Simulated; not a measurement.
## C₂H₄OSi: single-point calculation

- system: C₂H₄OSi
- method: RKS r2SCAN-D4/def2-TZVPP

The geometry comes from this level: PBE0-D4/def2-TZVP.

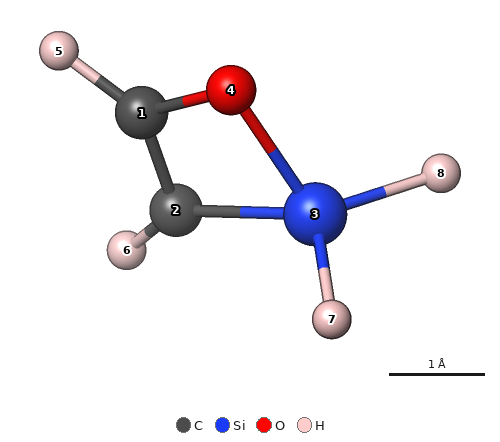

*The structure (ball-and-stick view, seen at a tilt; atoms are numbered from 1 in the order of the input).*

Bond lengths as drawn: C–C 1.34 Å, C–H 1.08 to 1.09 Å, C–O 1.38 Å, C–Si 1.83 Å, H–Si 1.48 Å and O–Si 1.71 Å.

**Input file**
```yaml
crystal:
  periodic: [false, false, false]
  atoms:
    - {symbol: C, position_ang: [-0.844142, 0.708899, -0.739723]}
    - {symbol: C, position_ang: [-0.287784, 0.775039, 0.481652]}
    - {symbol: Si, position_ang: [0.255351, -0.927750, 0.092400]}
    - {symbol: O, position_ang: [-0.604059, -0.513576, -1.332179]}
    - {symbol: H, position_ang: [-1.426837, 1.419962, -1.320595]}
    - {symbol: H, position_ang: [-0.300208, 1.589656, 1.184650]}
    - {symbol: H, position_ang: [1.684262, -1.210786, -0.185204]}
    - {symbol: H, position_ang: [-0.355164, -2.084491, 0.791097]}
basis:
  gaussian: {orbitals: def2-TZVPP}
hamiltonian: {xc: r2scan, dispersion: d4}
```

Machine: 2 threads of Arm Neoverse N1, 40 GiB of memory available, shared host.

Launch command:
```bash
dft run in.yaml --threads 2 --pin off --events-out ev --progress --plain --max-ram 4352MiB
```

**Output**
```
Functional definition: r2SCAN
  name "r2SCAN"
  cite "Furness, Kaplan, Ning, Perdew & Sun, J. Phys. Chem. Lett. 11, 8208 (2020) doi:10.1021/acs.jpclett.0c02405"
  cite "Furness, Kaplan, Ning, Perdew & Sun, J. Phys. Chem. Lett. 11, 9248 (2020) doi:10.1021/acs.jpclett.0c03077"
  parent r2scan
  parameter k0 = 0.174
  parameter k1 = 0.065
  parameter a1 = 4.9479
  exchange = r2scan_x(k0 = k0, k1 = k1, a1 = a1)
  correlation = r2scan_c
1035 factors; their error is unknown
mean field evaluation 1: about -12054.1279 eV, gradient 6.1e1 eV
mean field evaluation 2: about -12042.3560 eV, gradient 9.3e1 eV
mean field evaluation 4: about -12061.7770 eV, gradient 1.3e1 eV
mean field evaluation 8: about -12062.1223 eV, gradient 2.3e-1 eV
mean field evaluation 16: about -12062.0945 eV, gradient 1.1e-4 eV
mean field -12062.09451089 eV, -443.2737972941 hartree, gradient 6.2e-5 eV, S^2 0.000000; 0 other end points of the search recorded, 0 dependent functions left out
reference -12062.09452214 eV, -443.2737977073 hartree; 19, 19 occupied and 172, 172 virtual orbitals, 1035 factors
Total energy: -12062.12893469 eV, -443.2750623453 hartree
```

**Key numbers**

```csv
quantity,value
outcome,converged
total energy,−12062.1289 eV
mean-field energy,−12062.0945 eV
dispersion energy,−0.0344 eV
SCF solution under orbital rotations,stable
wall time,8 s (CPU time 14 s)
peak memory,0.22 GiB
```
